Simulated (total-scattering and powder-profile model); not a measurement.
# Lines and peaks in the powder pattern of RuB₂

RuB₂ (space group Pmmn, No. 59), with a = 2.865 Å, b = 4.645 Å and c = 4.045 Å. The scan is simulated, not measured: kinematic lines for X-rays of 0.4959 Å, an instrument's peak width, crystallites of 40 nm, a background and counting noise; each point is the mean of 12 steps.

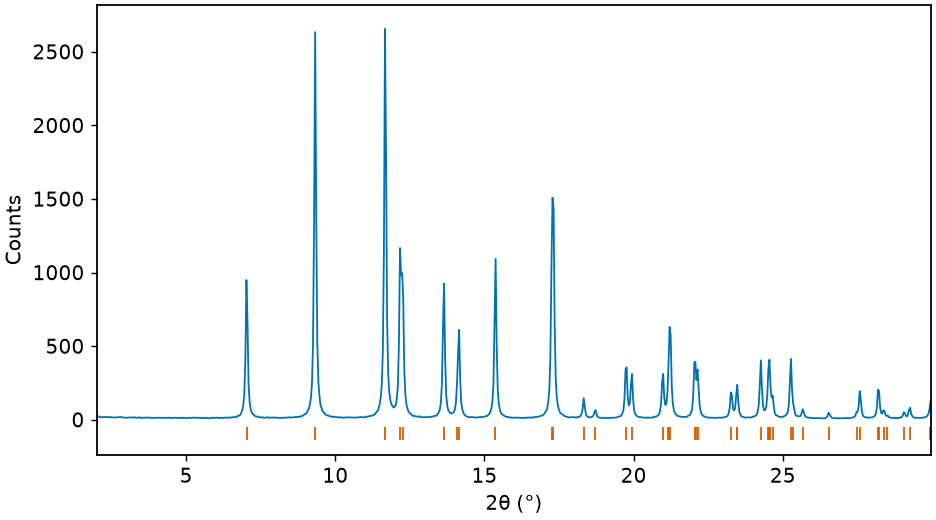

The ticks mark the lines that reach 0.4 % of the strongest. Of the 30 that reach 3 % of the strongest, 23 form maxima of their own and seven merge with neighbours. The highest peak, at 11.67°, is (110) with d = 2.438 Å.
